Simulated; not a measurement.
Run report: Ti12CN12O, single-point calculation (part 1 of 2)

- system: Ti12CN12O (slab, 26 atoms in the cell)
- method: DFT PBE+D3(BJ), scalar-relativistic, plane waves, PAW, PAW set soft_1, no spin polarisation

The structure derives from an entry of the Crystallography Open Database. Figures and captions count atoms from 1; the log counts them from 0 in places.

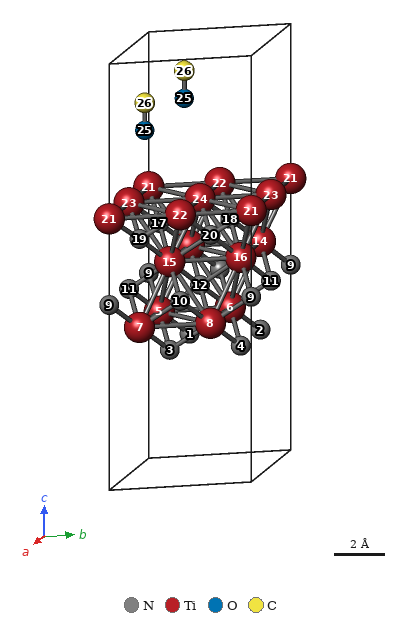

*The input geometry (ball-and-stick view of the cell of the calculation, with the vacuum cut short, seen slightly off an axis; atoms are numbered from 1 in the order of the input). An atom can appear more than once, as a periodic image.*

### Results in brief

| quantity | value |
| --- | --- |
| outcome | converged |
| electrons treated | 214 |
| free energy | −35451.5921 eV |
| work function, top face | 4.72 eV |
| work function, bottom face | 8.28 eV |
| Fermi energy | 1.011 eV |
| gap on the k-point mesh | none (metallic) |
| work function (upper face) | 4.72 eV |
| largest force (length of the vector) | 5.298 eV/Å |
| hardware | 4 threads of Arm Neoverse V2, 24 GiB of memory available, shared host |
| wall time | 84 s (CPU time 5.4 min) |
| peak memory | 2.6 GiB |

### Remarks

Notes on the run: the exchange-correlation potential is rough where the density is thin.

### Input file
```yaml
crystal:
  lattice:
    - [5.9473589866, 0.0, 0.0]
    - [-2.9736794933, 5.1505639679, 0.0]
    - [0.0, 0.0, 24.7731729649]
  atoms:
    - { symbol: "N", position: [0.1666666667, 0.3333333333, 0.161464985] }
    - { symbol: "N", position: [0.1666666667, 0.8333333333, 0.161464985] }
    - { symbol: "N", position: [0.6666666667, 0.3333333333, 0.161464985] }
    - { symbol: "N", position: [0.6666666667, 0.8333333333, 0.161464985] }
    - { symbol: Ti, position: [0.3333333333, 0.1666666667, 0.2104695906] }
    - { symbol: Ti, position: [0.3333333333, 0.6666666667, 0.2104695906] }
    - { symbol: Ti, position: [0.8333333333, 0.1666666667, 0.2104695906] }
    - { symbol: Ti, position: [0.8333333333, 0.6666666667, 0.2104695906] }
    - { symbol: "N", position: [0.0, 0.0, 0.2594741961] }
    - { symbol: "N", position: [0.0, 0.5, 0.2594741961] }
    - { symbol: "N", position: [0.5, 0.0, 0.2594741961] }
    - { symbol: "N", position: [0.5, 0.5, 0.2594741961] }
    - { symbol: Ti, position: [0.1666666667, 0.3333333333, 0.3099190185] }
    - { symbol: Ti, position: [0.1666666667, 0.8333333333, 0.3099190185] }
    - { symbol: Ti, position: [0.6666666667, 0.3333333333, 0.3099190185] }
    - { symbol: Ti, position: [0.6666666667, 0.8333333333, 0.3099190185] }
    - { symbol: "N", position: [0.3333333333, 0.1666666667, 0.3593636491] }
    - { symbol: "N", position: [0.3333333333, 0.6666666667, 0.3593636491] }
    - { symbol: "N", position: [0.8333333333, 0.1666666667, 0.3593636491] }
    - { symbol: "N", position: [0.8333333333, 0.6666666667, 0.3593636491] }
    - { symbol: Ti, position: [0.0, 0.0, 0.404597868] }
    - { symbol: Ti, position: [0.0, 0.5, 0.404597868] }
    - { symbol: Ti, position: [0.5, 0.0, 0.404597868] }
    - { symbol: Ti, position: [0.5, 0.5, 0.404597868] }
    - { symbol: O, position: [0.0, 0.25, 0.5499163544] }
    - { symbol: C, position: [0.0, 0.25, 0.5963375376] }
basis:
  ecutwfc: 420
kpoints:
  mp_grid: { grid: [6, 6, 1] }
hamiltonian:
  xc: pbe
  pseudopotentials: { kind: paw, paw: { folder: soft_1 } }
  dispersion: d3bj
scf:
  occupations: { method: gaussian, width: 0.1 }
output:
  forces: true
  eigenvalues: true
  write_density: true
  write_potential: true
  elf: true
  volumetric_format: npy
efield:
  axis: 3
  dipole_correction: true
  ramp_width: 0.04
```

Command:
```bash
dft run input.yaml --threads 4 --pin off --max-ram 12288MiB --backend cpu --events-out ev --progress --plain --runs-dir out
```

### The program's output
```
Engine: dft, aarch64-unknown-linux-gnu
Pseudopotentials: kind: paw
Pseudopotential: N, paw, valence charge 5, recommended cutoff 420 eV (normal), [file]
Pseudopotential: Ti, paw, valence charge 12, recommended cutoff 420 eV (normal), [file]
Pseudopotential: O, paw, valence charge 6, recommended cutoff 420 eV (normal), [file]
Pseudopotential: C, paw, valence charge 4, recommended cutoff 420 eV (normal), [file]
Functional definition: PBE
  parameter kappa = 0.804
  parameter beta = 0.06672455060314922
  exchange = pbe_x(kappa = kappa, mu = beta*pi^2/3)
  correlation = pbe_c(beta = beta)
Crystal: 26 atoms, lattice volume = 758.858 Å³
Basis set: ecut = 420 eV, 14771 PW (Γ), exchange–correlation on 80×80×360 points (8 copies of the dense FFT grid, shifted against one another)
Bands: 133, of which v1, the nominal top of the filled ones, is band 107 counted from 1 (106 counted from 0)
Symmetry: 2 space group operations
Space group: Cm (ITA 8), of the structure as read, at distance tolerance 9.1e-5 Å
k-points: 13 of 36 (time reversal used)
Non-local potential: N, projectors of the file, l = 0: 2, l = 1: 2, l = 2: 1
Non-local potential: Ti, projectors of the file, l = 0: 3, l = 1: 2, l = 2: 3, l = 3: 1
Non-local potential: O, projectors of the file, l = 0: 2, l = 1: 2, l = 2: 1
Non-local potential: C, projectors of the file, l = 0: 2, l = 1: 2, l = 2: 1
PAW form: soft (Blöchl's): semilocal exchange-correlation on the pseudo side does not see the compensation charge
PAW one-centre angular grid: N, 110 points (default); XC on 64 Gauss nodes
PAW one-centre angular grid: Ti, 590 points (default); XC on 64 Gauss nodes
PAW one-centre angular grid: O, 110 points (default); XC on 64 Gauss nodes
PAW one-centre angular grid: C, 110 points (default); XC on 64 Gauss nodes
Initial wavefunctions: pseudopotential atomic-orbital guess
Functional: x = pbe(κ = 0.804, μ = 0.2195149727645171), c = pbe(β = 0.06672455060314922)
SCF iter   1: F=—  HF=-35487.281761 eV  |F-HF|=—  |Δ(HF+E_count)|=         —  Δρ=1.19e-1  dr2=3.42e2  ethr=3.10e-3  p=0.000 e·Å  D=2.38e-7 V/Å  ΔV_dip=-0.00 eV  dr2_dipole=9.51e1  V_vac-E_F(+/−)=8.06/8.06 eV  ⟨swp⟩=7.2  Hψ=8317  notcnv=0
efield: sawtooth ramp at fractional position 0.8589 (placed from the atoms, in the widest stretch of the axis that holds none; the zero of the levels goes with the place), width 0.0400; the density the first Hamiltonian is built on has a dipole p = 0.000 e·Å; the dipole correction subtracts the counter field D = 2.38e-7 V/Å, which shifts the + side's vacuum level by -0.00 eV against the − side's; the planar-averaged density in the ramp window peaks in size at 4.7e-7 e/Å³
preconditioner: auto → LDOS  [metal: Δε(μ)=0.027 eV  Ē_g=9.633 eV  σ=0.100 eV  W_gap=0.15  n_scr=136 (ndim 8)  ℏωp=14.5 eV  f_vac=0.565  D(μ)=9.22/eV (n_scr^D=52)  β→1.0]
SCF iter   2: F=—  HF=-35549.747707 eV  |F-HF|=—  |Δ(HF+E_count)|=    6.25e1  Δρ=2.24e-1  dr2=2.60e3  ethr=3.10e-3  p=1.824 e·Å  D=4.35e-1 V/Å  ΔV_dip=-10.77 eV  dr2_dipole=1.82e3  V_vac-E_F(+/−)=-0.65/10.12 eV  ⟨swp⟩=18.7  Hψ=16061  notcnv=0  defer=214  recentre
SCF iter   3: F=—  HF=-35457.500770 eV  |F-HF|=—  |Δ(HF+E_count)|=    9.22e1  Δρ=4.75e-2  dr2=9.54e1  ethr=3.10e-3  p=0.243 e·Å  D=5.80e-2 V/Å  ΔV_dip=-1.44 eV  dr2_dipole=3.46e1  V_vac-E_F(+/−)=6.43/7.86 eV  ⟨swp⟩=7.5  Hψ=7141  notcnv=1  defer=201
SCF iter   4: F=—  HF=-35466.316090 eV  |F-HF|=—  |Δ(HF+E_count)|=    8.82e0  Δρ=5.20e-2  dr2=1.25e2  ethr=3.10e-3  p=-1.296 e·Å  D=-3.09e-1 V/Å  ΔV_dip=7.66 eV  dr2_dipole=9.18e0  V_vac-E_F(+/−)=16.32/8.67 eV  ⟨swp⟩=8.0  Hψ=4876  notcnv=0  defer=225
SCF iter   5: F=—  HF=-35452.399589 eV  |F-HF|=—  |Δ(HF+E_count)|=    1.39e1  Δρ=1.50e-2  dr2=1.32e1  ethr=3.10e-3  p=-0.135 e·Å  D=-3.22e-2 V/Å  ΔV_dip=0.80 eV  dr2_dipole=5.99e0  V_vac-E_F(+/−)=9.03/8.24 eV  ⟨swp⟩=4.2  Hψ=3520  notcnv=0  defer=231
SCF iter   6: F=—  HF=-35452.079147 eV  |F-HF|=—  |Δ(HF+E_count)|=   3.20e-1  Δρ=1.12e-2  dr2=3.81e0  ethr=3.10e-3  p=-0.160 e·Å  D=-3.82e-2 V/Å  ΔV_dip=0.95 eV  dr2_dipole=2.53e0  V_vac-E_F(+/−)=9.14/8.21 eV  ⟨swp⟩=2.8  Hψ=2711  notcnv=0  defer=228
SCF iter   7: F=—  HF=-35451.852027 eV  |F-HF|=—  |Δ(HF+E_count)|=   2.27e-1  Δρ=5.98e-3  dr2=1.58e0  ethr=1.78e-3  p=-0.031 e·Å  D=-7.29e-3 V/Å  ΔV_dip=0.18 eV  dr2_dipole=2.54e-2  V_vac-E_F(+/−)=8.49/8.32 eV  ⟨swp⟩=2.5  Hψ=2232  notcnv=0  defer=220
SCF iter   8: F=—  HF=-35451.900561 eV  |F-HF|=—  |Δ(HF+E_count)|=   4.85e-2  Δρ=1.13e-2  dr2=1.23e0  ethr=7.40e-4  p=0.644 e·Å  D=1.53e-1 V/Å  ΔV_dip=-3.80 eV  dr2_dipole=5.24e-2  V_vac-E_F(+/−)=4.48/8.28 eV  ⟨swp⟩=3.0  Hψ=3071  notcnv=0  defer=223
SCF iter   9: F=—  HF=-35451.672716 eV  |F-HF|=—  |Δ(HF+E_count)|=   2.28e-1  Δρ=4.70e-3  dr2=7.17e-1  ethr=5.75e-4  p=0.540 e·Å  D=1.29e-1 V/Å  ΔV_dip=-3.19 eV  dr2_dipole=2.88e-1  V_vac-E_F(+/−)=5.05/8.23 eV  ⟨swp⟩=2.0  Hψ=2871  notcnv=0  defer=222
SCF iter  10: F=—  HF=-35451.654601 eV  |F-HF|=—  |Δ(HF+E_count)|=   1.81e-2  Δρ=2.26e-3  dr2=2.49e-1  ethr=3.35e-4  p=0.401 e·Å  D=9.57e-2 V/Å  ΔV_dip=-2.37 eV  dr2_dipole=1.70e-1  V_vac-E_F(+/−)=5.89/8.26 eV  ⟨swp⟩=2.0  Hψ=1814  notcnv=0  defer=222
SCF iter  11: F=—  HF=-35451.618320 eV  |F-HF|=—  |Δ(HF+E_count)|=   3.63e-2  Δρ=1.59e-3  dr2=5.93e-2  ethr=1.17e-4  p=0.473 e·Å  D=1.13e-1 V/Å  ΔV_dip=-2.79 eV  dr2_dipole=2.59e-3  V_vac-E_F(+/−)=5.48/8.28 eV  ⟨swp⟩=2.1  Hψ=2065  notcnv=0  defer=222
SCF iter  12: F=—  HF=-35451.599474 eV  |F-HF|=—  |Δ(HF+E_count)|=   1.88e-2  Δρ=8.02e-4  dr2=1.53e-2  ethr=2.77e-5  p=0.533 e·Å  D=1.27e-1 V/Å  ΔV_dip=-3.15 eV  dr2_dipole=3.28e-3  V_vac-E_F(+/−)=5.13/8.28 eV  ⟨swp⟩=2.3  Hψ=2762  notcnv=0  defer=221
SCF iter  13: F=—  HF=-35451.591774 eV  |F-HF|=—  |Δ(HF+E_count)|=   7.70e-3  Δρ=3.88e-4  dr2=8.28e-3  ethr=7.14e-6  p=0.608 e·Å  D=1.45e-1 V/Å  ΔV_dip=-3.59 eV  dr2_dipole=1.80e-3  V_vac-E_F(+/−)=4.69/8.28 eV  ⟨swp⟩=3.0  Hψ=2842  notcnv=0  defer=221
SCF iter  14: F=—  HF=-35451.591802 eV  |F-HF|=—  |Δ(HF+E_count)|=   2.79e-5  Δρ=1.65e-4  dr2=7.69e-4  ethr=3.87e-6  p=0.605 e·Å  D=1.44e-1 V/Å  ΔV_dip=-3.57 eV  dr2_dipole=9.92e-5  V_vac-E_F(+/−)=4.71/8.28 eV  ⟨swp⟩=1.1  Hψ=1990  notcnv=0  defer=222
SCF iter  15: F=—  HF=-35451.591929 eV  |F-HF|=—  |Δ(HF+E_count)|=   1.27e-4  Δρ=8.16e-5  dr2=1.03e-4  ethr=3.59e-7  p=0.604 e·Å  D=1.44e-1 V/Å  ΔV_dip=-3.57 eV  dr2_dipole=6.07e-6  V_vac-E_F(+/−)=4.71/8.28 eV  ⟨swp⟩=2.0  Hψ=2107  notcnv=0  defer=222
SCF iter  16: F=—  HF=-35451.591938 eV  |F-HF|=—  |Δ(HF+E_count)|=   9.17e-6  Δρ=2.30e-5  dr2=8.05e-6  ethr=4.83e-8  p=0.602 e·Å  D=1.44e-1 V/Å  ΔV_dip=-3.56 eV  dr2_dipole=5.46e-7  V_vac-E_F(+/−)=4.72/8.28 eV  ⟨swp⟩=2.0  Hψ=2141  notcnv=0  defer=222
SCF iter  17: F=—  HF=-35451.592080 eV  |F-HF|=—  |Δ(HF+E_count)|=   1.42e-4  Δρ=1.16e-5  dr2=1.29e-6  ethr=3.76e-9  p=0.602 e·Å  D=1.44e-1 V/Å  ΔV_dip=-3.56 eV  dr2_dipole=1.27e-8  V_vac-E_F(+/−)=4.72/8.28 eV  ⟨swp⟩=2.3  Hψ=2640  notcnv=0  defer=222
SCF iter  18: F=—  HF=-35451.592080 eV  |F-HF|=—  |Δ(HF+E_count)|=   2.54e-7  Δρ=8.86e-6  dr2=6.35e-7  ethr=6.02e-10  p=0.603 e·Å  D=1.44e-1 V/Å  ΔV_dip=-3.56 eV  dr2_dipole=2.40e-8  V_vac-E_F(+/−)=4.72/8.28 eV  ⟨swp⟩=3.0  Hψ=2822  notcnv=0  defer=222
SCF iter  19: F=-35451.592080 eV  HF=-35451.592080 eV  |F-HF|=9.55e-8  |Δ(HF+E_count)|=   1.07e-7  Δρ=2.35e-6  dr2=5.31e-8  ethr=4.67e-11  p=0.602 e·Å  D=1.44e-1 V/Å  ΔV_dip=-3.56 eV  dr2_dipole=1.20e-10  V_vac-E_F(+/−)=4.72/8.28 eV  ⟨swp⟩=27.8  Hψ=19655  notcnv=0
SCF 1 converged in 19 iterations: F = -35451.592080 eV  dr2 = 5.31e-8
  greatest PAW one-centre occupation: 0.999 electrons in one spin orbital (limit 2), on the Ti atom at site 22 (counted from 0), in its partial waves of l = 0
```

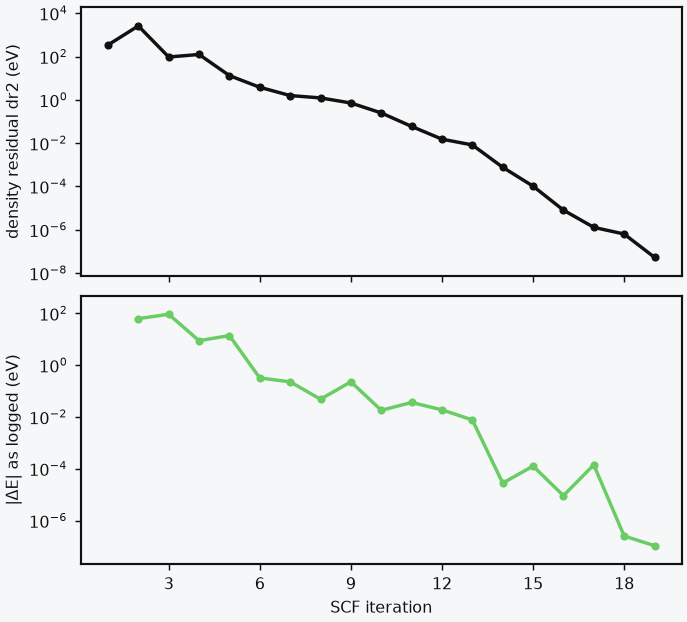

*Convergence of the self-consistent field: density residual dr2 and size of the energy change against the SCF iteration.*

The residual comes down, with one marked jump up, by a factor of about 8, at step 2.

```
WARN: The output density's exchange-correlation potential varies sharply where the density is thin. Do not read a vacuum level from v_tot or v_xc, or from such a field of the output density. On a cell that repeats whose density bears no net charge and no dipole along the vacuum's axis use v_es (v_loc + v_h of the components); under efield.dipole_correction with no amplitude use v_es + v_field, which holds any external_charges[].barrier, or the levels of the report's work_function block, which leave it out; under a non-zero efield.amplitude the vacuum is tilted and has no level; on a cell that repeats and bears such a dipole with no correction it is tilted too, and efield.dipole_correction with no amplitude gives each side of its ramp a level where efield: is served; in a cell that repeats whose density bears a net charge (total_charge, or a fill off its count) it is curved and has none; of a slab under crystal.periodic whose density bears no net charge use v_es, which has a level on each side, short of where the two are joined; of another it falls or rises all the way out and has none; of a slab beside external_charges read slab_vacuum_level instead, which it has where they leave it neutral. The grid or the basis barely resolves most such structure, and the values can differ between equally converged runs; as a rule a tighter scf.convergence.dr2_threshold does not remove it. Where the density itself ripples (under the LDA too) a higher basis.ecutwfc lessens it. The files hold the spikes' plane waves up to the density's cutoff. Files: v_tot_of_output_density and the like, and their columns of v_z.tsv (output.write_potential); v_xc_of_output_density and the like, and their columns of v_comp_z.tsv (output.write_potential_components). Measured: with its Gaussian average of σ = 0.25 Å subtracted twice, the exchange-correlation potential is over 0.1 eV at 5304 of the grid points where the equally averaged density (valence and model cores) is under 1e-3 e/Å³, and 1.43 eV at the most among them, at an averaged density of 3.5e-4 e/Å³. The input density's (outcome.potential() and, of a run that writes arrays, v_tot and v_xc) is over 0.1 eV, so measured, at 5400 points of its own thin density, 1.43 eV at the most. See output.write_potential in the manual, Limitations
SCF converged after 19 iterations
Free energy (F): -35451.592080 eV
Harris-Foulkes:  -35451.592080 eV  (|F-HF|=9.55e-8)
Internal energy: -35451.479985 eV  (E = F + TS)
E sigma→0 (E₀):  -35451.536033 eV
Entropy (-TS):   -0.112095 eV (-4.311 meV/atom)
Fermi energy:    1.010702 eV
Dipole field:    D = 0.143658 V/Å  (p = 0.602460 e·Å, saw-weighted, corrected)
Work function:   Φ+ = 4.7207 eV   Φ− = 8.2795 eV
Levels:          The Fermi level and band energies are counted from a zero that moves with the ramp; work functions are not
--- Per-component energies (eV) ---
  E_band       = -4258.144990
  E_kinetic    = 5140.343713
  E_local      = -259817.980925  (includes V_loc(G=0)·N_el)
  E_nonlocal   = 1221.588494
  E_hartree    = 127149.952699
  E_xc         = -2225.109233
  E_vxc        = -2798.272151  (∫ρ·V_xc dr)
  E_paw        = -14291.509342  (= ΣΔE_a)
  E_vpaw       = -2358.649748  (= ΣTr[D̂ρ^β])
  E_aug_tail   = 0.009788  (compensation charges beyond the density's cutoff)
  E_efield     = 0.043274  (sawtooth field / dipole correction)
  E_vefield    = 54.873808  (∫n·V_field dr)
  E_ewald      = 107379.293933
  E_disp       = -8.112387  (pairwise vdW)
  E_smearing   = -0.112095  (= −TS)
  E_closure    = 0.000000  (closes the sum)
  Σ components = -35451.592080   (vs F -35451.592080, Δ=0.00e0)
```
